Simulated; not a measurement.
# Atomic motion in the optical modes of BN

BN, orthorhombic, space group Fmm2 (No. 42), with a = 2.490 Å, b = 6.545 Å and c = 4.307 Å. Drawn is one of the zone-centre modes. The arrows give direction and relative size of each atom's displacement. Modes computed with LDA by linear response (a plane-wave cutoff of 420 eV and 12 × 12 × 12 k-points).

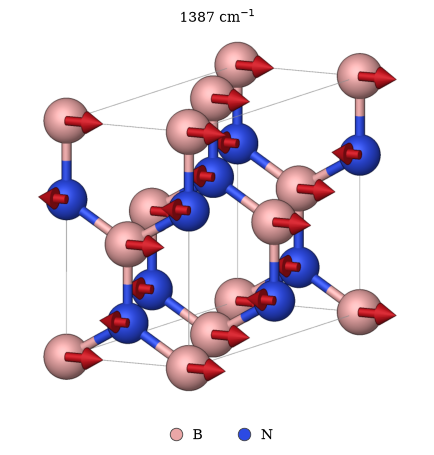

The mode at 1387 cm⁻¹: the B and N atoms move against each other, B 1.3 times as far as N, the inverse of their mass ratio. It absorbs infrared light. For polar vibrations these are the transverse frequencies; the longitudinal partner, which the crystal's own electric field lifts, lies higher.

This is not the usual form of BN, which has the space group P6₃/mmc.

Run time: 27 s on 4 threads of Arm Neoverse V2, shared host (DFPT phonons, LDA, BN, 2 atoms, k-mesh 12×12×12, cutoff 420 eV).
